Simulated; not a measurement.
## Single-point calculation of Ni$_{3}$Sn

The run: single-point calculation of Ni$_{3}$Sn (4 atoms in the cell). Method and program: DFT PBE, scalar-relativistic, plane waves, PAW, spin-polarised.

The structure derives from an entry of the Crystallography Open Database. It belongs to a series of runs on one base structure; here: bands on a fine mesh, Fermi surface.

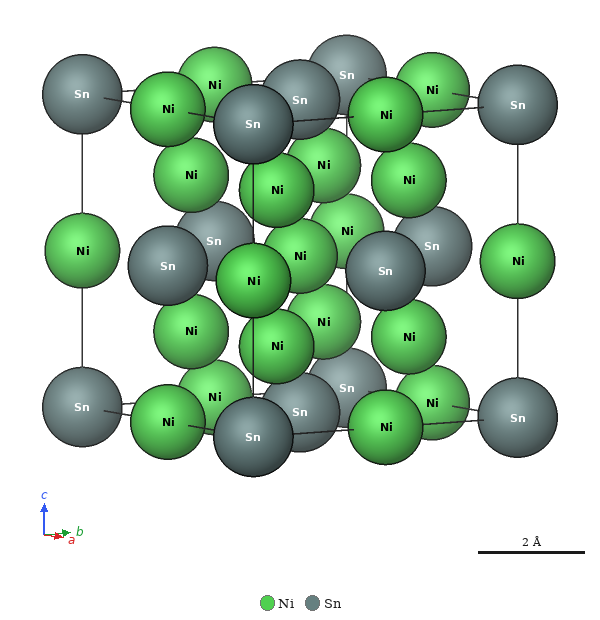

Fig. 1: The structure as given in the input (spheres-only view of the cell 4 times as large as that of the calculation, set on its symmetry axes, seen at an oblique angle). An atom can appear more than once, as a periodic image.

Input file:
```yaml
crystal:
  lattice:
    - [0.0, 2.9900000373, 2.9900000373]
    - [2.9900000373, 0.0, 2.9900000373]
    - [2.9900000373, 2.9900000373, 0.0]
  atoms:
    - { symbol: Ni, position: [0.5, 0.5, 0.5], spin: 0.05 }
    - { symbol: Ni, position: [0.25, 0.25, 0.25], spin: 0.05 }
    - { symbol: Ni, position: [0.75, 0.75, 0.75], spin: 0.05 }
    - { symbol: Sn, position: [0.0, 0.0, 0.0] }
basis:
  ecutwfc: 420
  ecutrho_ratio: 4
kpoints:
  mp_grid: { grid: [10, 10, 10] }
hamiltonian:
  xc: pbe
scf:
  occupations: { method: gaussian, width: 0.05 }
  lower_state_search: "off"
output:
  forces: true
  stress: true
  eigenvalues: true
  populations: true
  eigenstates:
    nscf_kmesh: { grid: [14, 14, 14] }
    de_dk: true
    e_range: [-2.5, 2.5]
  write_density: true
  write_potential: true
  elf: true
  volumetric_format: npy
magnetization:
  spin_polarized: true
checkpoint:
  read: start.run
  write: ck
  compress: false
  write_wavefunctions: false
  write_every: 100000
```

Run on 4 threads of Arm Neoverse V1, 24 GiB of memory available, shared host.

Command:
```bash
dft run input.yaml --threads 4 --pin off --max-ram 9216MiB --backend cpu --events-out ev --progress --plain --runs-dir out
```

The program's output:
```
Warning: checkpoint.read: spin seed differs: saved 6c1fc6f8c78f…, current 74b8c6b59da8…; the loaded state replaces the seed-built initial guess (but the starting_ns of a DFT+U solve that opens without the state's occupation matrices), so the run may converge into the producing seed's basin, or, where the symmetry group that follows from this deck's starting moments and starting_ns does not hold the saved magnetisation, lose that magnetisation at its first build. Where atoms have moved since the state was saved, this difference can also decide whether moments are moved with them. A self-consistent run of this deck without the state starts from its starting moments and, under a DFT+U term, its starting_ns
Engine: dft, aarch64-unknown-linux-gnu
Pseudopotentials: kind: paw
Pseudopotential: Ni, paw, valence charge 18, recommended cutoff 420 eV (normal), Ni.paw
Pseudopotential: Sn, paw, valence charge 14, recommended cutoff 420 eV (normal), Sn.paw
Functional definition: PBE
  parameter kappa = 0.804
  parameter beta = 0.06672455060314922
  exchange = pbe_x(kappa = kappa, mu = beta*pi^2/3)
  correlation = pbe_c(beta = beta)
Crystal: 4 atoms, lattice volume = 53.462 Å³
Basis set: ecut = 420 eV, 1037 PW (Γ), exchange–correlation on 60×60×60 points (8 copies of the dense FFT grid, shifted against one another)
Bands: 41, of which v1, the nominal top of the filled ones, is band 34 counted from 1 (33 counted from 0)
Symmetry: 48 space group operations
Space group: Fm-3m (ITA 225), of the structure as read, at distance tolerance 3.8e-5 Å
Magnetic group: BNS 225.116 (UNI 1618), of the structure as read, at distance tolerance 3.8e-5 Å
k-points: 47 of 1000
Non-local potential: Ni, projectors of the file, l = 0: 3, l = 1: 2, l = 2: 3, l = 3: 1
Non-local potential: Sn, projectors of the file, l = 0: 2, l = 1: 2, l = 2: 2, l = 3: 2
PAW form: soft (Blöchl's): semilocal exchange-correlation on the pseudo side does not see the compensation charge
PAW one-centre angular grid: Ni, 590 points (default); XC on 64 Gauss nodes
PAW one-centre angular grid: Sn, 590 points (default); XC on 64 Gauss nodes
Initial density: read from a saved state, or passed on in memory by an earlier SCF of this step, an earlier step, the calling program or the single point that the run made first
Stability of the state it starts from, as read at its close in the collinear treatment: not read negative (Ritz values of 1 − χ₀K, real part plus size of imaginary part, from 0.49 to 0.66, by its mixing steps under the symmetry group of the SCF that read it); its run was given moments
Starting moments: Σ|m| = 0.15 μB on 3 of 4 sites; this step starts from the density that it was given
Initial wavefunctions: pseudopotential atomic-orbital guess
Functional: x = pbe(κ = 0.804, μ = 0.2195149727645171), c = pbe(β = 0.06672455060314922)
iter 1 solved again at ethr=3.13e-8 eV; its pass at ethr=3.10e-3 eV (dr2=2.13e-5 eV) is discarded
SCF iter   1: F=—  HF=-23543.854691 eV  |F-HF|=—  |Δ(HF+E_count)|=         —  Δρ=1.38e-6 (↑1.31e-6 ↓1.38e-6)  dr2=2.82e-9  dr2_m=6.82e-13  M=0.000 μB ∫|m|=0.000 μB  β_m=0.30  ethr=3.13e-8  ⟨swp⟩=4.0  Hψ=25763  notcnv=0
preconditioner: auto → Kerker (q_TF=auto, 2.840 Å⁻¹)  [metal: Δε(μ)=0.008 eV  Ē_g=11.594 eV  σ=0.050 eV  W_gap=0.09  n_scr=14 (ndim 8)  ℏωp=33.7 eV  f_vac=0.000  D(μ)=3.04/eV (n_scr^D=26)]
spin=Collinear: Kerker preconditioning applied to the charge; magnetization (m = ρ↑ − ρ↓) channel mixes plain (no charge-response kernel on spin).
SCF iter   2: F=—  HF=-23543.854690 eV  |F-HF|=—  |Δ(HF+E_count)|=   1.30e-6  Δρ=2.08e-6 (↑2.08e-6 ↓2.02e-6)  dr2=6.77e-9  dr2_m=6.56e-13  M=0.000 μB ∫|m|=0.000 μB  β_m=0.30  ethr=4.15e-12  ⟨swp⟩=3.0  Hψ=9781  notcnv=0
SCF iter   3: F=—  HF=-23543.854690 eV  |F-HF|=—  |Δ(HF+E_count)|=  4.22e-10  Δρ=5.84e-7 (↑5.84e-7 ↓5.54e-7)  dr2=3.44e-10  dr2_m=6.13e-13  M=0.000 μB ∫|m|=0.000 μB  β_m=0.22  ethr=4.15e-12  ⟨swp⟩=2.0  Hψ=4369  notcnv=0
SCF iter   4: F=—  HF=-23543.854690 eV  |F-HF|=—  |Δ(HF+E_count)|=  2.91e-11  Δρ=3.80e-7 (↑3.80e-7 ↓3.17e-7)  dr2=1.41e-10  dr2_m=5.99e-13  M=0.000 μB ∫|m|=0.000 μB  β_m=0.61  ethr=1.00e-12  ⟨swp⟩=1.0  Hψ=3854  notcnv=0
SCF iter   5: F=—  HF=-23543.854690 eV  |F-HF|=—  |Δ(HF+E_count)|=  7.28e-12  Δρ=2.69e-7 (↑2.18e-7 ↓2.69e-7)  dr2=8.95e-11  dr2_m=3.33e-13  M=0.000 μB ∫|m|=0.000 μB  β_m=0.80  ethr=1.00e-12  ⟨swp⟩=2.2  Hψ=4535  notcnv=0
SCF iter   6: F=—  HF=-23543.854690 eV  |F-HF|=—  |Δ(HF+E_count)|=  7.28e-12  Δρ=2.05e-7 (↑1.74e-7 ↓2.05e-7)  dr2=4.91e-11  dr2_m=1.39e-13  M=0.000 μB ∫|m|=0.000 μB  β_m=0.90  ethr=1.00e-12  ⟨swp⟩=1.0  Hψ=3854  notcnv=0
SCF iter   7: F=—  HF=-23543.854690 eV  |F-HF|=—  |Δ(HF+E_count)|=    0.00e0  Δρ=1.86e-7 (↑1.71e-7 ↓1.86e-7)  dr2=4.79e-11  dr2_m=3.25e-14  M=0.000 μB ∫|m|=0.000 μB  β_m=0.95  ethr=1.00e-12  ⟨swp⟩=1.0  Hψ=3854  notcnv=0
SCF iter   8: F=-23543.854690 eV  HF=-23543.854690 eV  |F-HF|=3.64e-12  |Δ(HF+E_count)|=  1.09e-11  Δρ=5.48e-8 (↑5.02e-8 ↓5.48e-8)  dr2=3.28e-12  dr2_m=5.91e-15  M=0.000 μB ∫|m|=0.000 μB  ethr=1.00e-12  ⟨swp⟩=4.0  Hψ=16690  notcnv=0
WARN: the starting moments were not kept: the SCF closed with an absolute magnetisation of 1.3e-7 μB, where they sum to 0.15 μB in size (3 sites). That is at most 0.1 of that sum. Measured as dr2_m measures the in/out step, that magnetisation stands 2.7e-14 eV from none, at or under the dr2_threshold of 1.0e-11 eV: it is no larger than a step whose dr2_m would equal this threshold. The system may hold no moment; this SCF shows only that its start led to no more than that. This SCF took its magnetisation from a saved state (the deck's checkpoint.read, a session's seed or a resume), or from the single point or search that the run made first, and not from the starting moments. Where the run's atoms have moved since that state, how it is taken is a key of its own (checkpoint.density_extrapolation: follow_atoms, where typed, takes the whole of its magnetisation to them with its atoms, but for some exceptions; the density_extrapolation keyword of a session's seed is the same key). To be rid of a resumed run's state, run its deck in a fresh run directory. To be rid of the state of a single point that the run made first, give starting moments in the input or, where a deck that gives them still makes one, type scf.lower_state_search: off. To try another start, run it without that state.
SCF 1 converged in 8 iterations: F = -23543.854690 eV  dr2 = 3.28e-12
  greatest PAW one-centre occupation: 1.001 electrons in one spin orbital (limit 2), on the Ni atom at site 2 (counted from 0), in its partial waves of l = 1
NSCF: frozen V_eff on 104 k-points
SCF converged after 8 iterations
Magnetization: 0.0000 μB (34.0000 up, 34.0000 down)
Absolute magnetization: 0.0000 μB (∫|ρ↑−ρ↓|, with the PAW one-centre terms)
Spin contamination: 0.0000 ħ² per cell (⟨S²⟩ above its minimum at these occupations)
Per-site moments (μB) at R_I (Å): [(9.530529041990768e-8, 1.0681340957175154), (8.628812515124712e-9, 1.0681340957175154), (8.628812531242711e-9, 1.0681340957175154), (-4.165573285686037e-10, 1.0681340957175154)]
Free energy (F): -23543.854690 eV
Harris-Foulkes:  -23543.854690 eV  (|F-HF|=3.64e-12)
Internal energy: -23543.850888 eV  (E = F + TS)
E sigma→0 (E₀):  -23543.852789 eV
Entropy (-TS):   -0.003802 eV (-0.951 meV/atom)
Fermi energy:    16.761627 eV
--- Per-component energies (eV) ---
  E_band       = -905.040072
  E_kinetic    = 1041.593359
  E_local      = -11778.317339  (includes V_loc(G=0)·N_el)
  E_nonlocal   = 1893.387232
  E_hartree    = 5165.096267
  E_xc         = -634.915164
  E_vxc        = -421.931085  (∫ρ·V_xc dr)
  E_paw        = -9047.219861  (= ΣΔE_a)
  E_vpaw       = -1969.966054  (= ΣTr[D̂ρ^β])
  E_aug_tail   = 0.001524  (compensation charges beyond the density's cutoff)
  E_ewald      = -10183.476906
  E_smearing   = -0.003802  (= −TS)
  E_closure    = 0.000000  (closes the sum)
  Σ components = -23543.854690   (vs F -23543.854690, Δ=0.00e0)
--- Forces (eV/Å), atoms counted from 1 ---
  atom   1  Ni     0.00000000    -0.00000000    -0.00000000
  atom   2  Ni    -0.00000000    -0.00000000     0.00000000
  atom   3  Ni    -0.00000000    -0.00000000     0.00000000
  atom   4  Sn    -0.00000000     0.00000000     0.00000000
  max |Σ_I F_I| component: 3.70e-17 eV/Å
--- Stress (GPa, compression-positive) ---
       -3.307586       0.000000       0.000000
        0.000000      -3.307586       0.000000
        0.000000       0.000000      -3.307586
  P = ⅓ Tr σ = -3.3076 GPa (-33.076 kbar)
--- Band table (eV; the first three rows and the last of 94) ---
  k-point 0 ↑: bands = ["-86.0404", "-86.0377", "-85.7972", "-46.4659", "-46.4659", "-46.4659", "-46.4574", "-46.4574", "-46.4574", "-46.2090", "-46.2090", "-46.2090", "-4.5000", "-4.5000", "-4.5000", "-4.4432", "-4.4432", "5.8006", "13.3990", "13.3990", "13.3990", "13.9030", "13.9030", "14.7825", "14.7825", "14.7825", "15.9626", "15.9626", "15.9626", "16.1503", "16.1503", "16.2272", "16.2272", "20.0068", "20.7241", "20.7241", "20.7241", "21.8340", "21.8340", "21.8340", "23.1642"]
  k-point 1 ↑: bands = ["-86.0403", "-86.0378", "-85.7972", "-46.4663", "-46.4658", "-46.4658", "-46.4576", "-46.4576", "-46.4569", "-46.2091", "-46.2089", "-46.2089", "-4.5000", "-4.4989", "-4.4989", "-4.4428", "-4.4428", "5.9266", "13.2316", "13.3770", "13.3770", "13.9794", "13.9794", "14.7558", "14.7642", "14.7642", "15.8057", "15.8760", "15.8760", "16.1858", "16.1858", "16.2165", "16.2165", "19.2408", "20.4699", "20.4699", "20.5626", "22.0375", "22.0375", "22.0805", "23.3547"]
  k-point 2 ↑: bands = ["-86.0401", "-86.0379", "-85.7973", "-46.4667", "-46.4656", "-46.4656", "-46.4582", "-46.4582", "-46.4563", "-46.2095", "-46.2086", "-46.2086", "-4.5002", "-4.4963", "-4.4963", "-4.4415", "-4.4415", "6.2977", "12.6978", "13.3465", "13.3465", "14.1544", "14.1544", "14.6252", "14.7228", "14.7228", "15.5078", "15.7029", "15.7029", "16.1768", "16.1768", "16.2300", "16.2300", "18.1274", "20.1218", "20.1218", "20.2760", "21.8752", "21.8752", "22.6015", "23.6481"]
  k-point 46 ↓: bands = ["-86.0390", "-86.0387", "-85.7976", "-46.4735", "-46.4677", "-46.4661", "-46.4600", "-46.4526", "-46.4523", "-46.2104", "-46.2086", "-46.2067", "-4.5030", "-4.4912", "-4.4778", "-4.4482", "-4.4319", "8.8049", "11.3907", "12.1197", "12.6596", "14.0805", "14.4921", "14.5620", "14.6875", "14.9679", "15.0618", "15.3044", "15.5643", "15.9890", "16.0830", "16.1384", "16.2097", "16.4012", "16.4363", "16.4822", "21.5218", "22.2769", "23.7296", "24.3973", "28.7201"]
--- Löwdin populations: 4 sites ---
  site symbol       q [e]    m [muB]
     0     Ni     17.6693     0.0000
     1     Ni     17.6214     0.0000
     2     Ni     17.6214     0.0000
     3     Sn     14.5111    -0.0000
  spilling = 0.008481 (of n_electrons = 68.000000)
--- Fermi surface from the table of eigenstates, both spin states counted (twice the sheets' area in a run without spin) ---
  How far the three rows differ hints at the mesh's error and does not bound it.
  reading                E - E_F (eV)   area (Å⁻²)  resistivity times mean free path along x, y, z (Ω·m²), under one mean free path over the surface
  by tetrahedra                0.0326       41.170  7.4256e-16  7.4256e-16  7.4256e-16
  by the states' slopes  not read: the table lacks a row of a band that the level cuts (widen output.eigenstates.e_range, raise output.eigenstates.top_band)
  on every second point        0.0719       40.676  7.5159e-16  7.5159e-16  7.5159e-16
```

File populations.tsv:
```
# site	symbol	l	j	q_up	q_dn
# orbitals = lowdin
# n_electrons = 68.000000
# spilling = 0.008481
0	Ni	0_3S	-	0.997867	0.997867
0	Ni	0_4S	-	0.363690	0.363690
0	Ni	1_3P	-	2.999023	2.999023
0	Ni	2_3D	-	4.474087	4.474087
1	Ni	0_3S	-	0.996007	0.996007
1	Ni	0_4S	-	0.314438	0.314438
1	Ni	1_3P	-	2.997858	2.997858
1	Ni	2_3D	-	4.502413	4.502413
2	Ni	0_3S	-	0.996007	0.996007
2	Ni	0_4S	-	0.314438	0.314438
2	Ni	1_3P	-	2.997858	2.997858
2	Ni	2_3D	-	4.502413	4.502413
3	Sn	0_5S	-	0.719826	0.719826
3	Sn	1_5P	-	1.540102	1.540102
3	Sn	2_4D	-	4.995617	4.995617
```

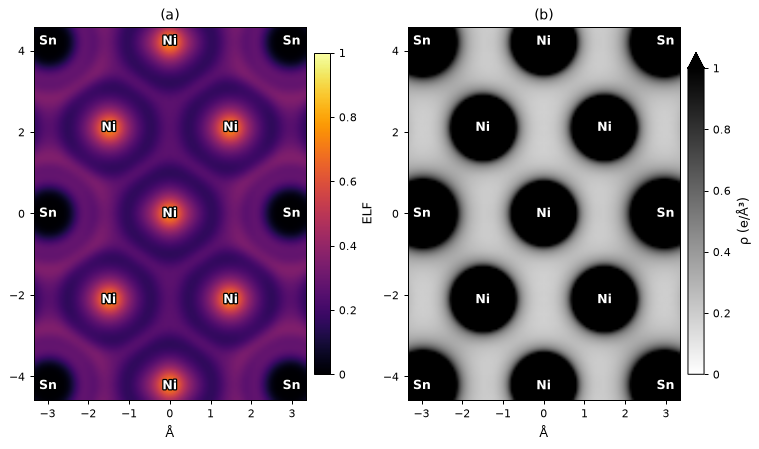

Fig. 2: (a) ELF; (b) valence electron density on the (011) plane of the conventional cell. Atoms in the plane: Ni and Sn. Ni–Sn (2.59 Å): ρ is about 0.33 e/Å³ halfway; the ELF is about 0.30 at the midpoint (no localised pair between them). Ni–Ni (2.59 Å): the density is about 0.26 e/Å³ at the midpoint; the ELF is about 0.25 at the midpoint (no shared electron pair). Away from the nuclei the density in this plane falls to 0.18 e/Å³ at its lowest. The strong features right at Ni lie inside the PAW spheres (semicore, d or f shells) and say nothing about bonding. In a PAW calculation such maps are meaningful between the atoms, not at the nuclei.

Results in brief:

```tsv
quantity	value
outcome	converged
space group (tolerance 0.01 Å)	Fm-3m (225)
electrons treated	68
free energy	−23543.8547 eV
Fermi energy	16.762 eV
gap on the k-point mesh	none (metallic)
net moment of the cell	0.00 μB
integrated absolute moment	0.00 μB
pressure	−3.31 GPa
largest force (length of the vector)	under 0.001 eV/Å
wall time	8.9 s (CPU time 32 s)
peak memory	0.56 GiB
```

Warnings of the run: some starting moments were not kept.
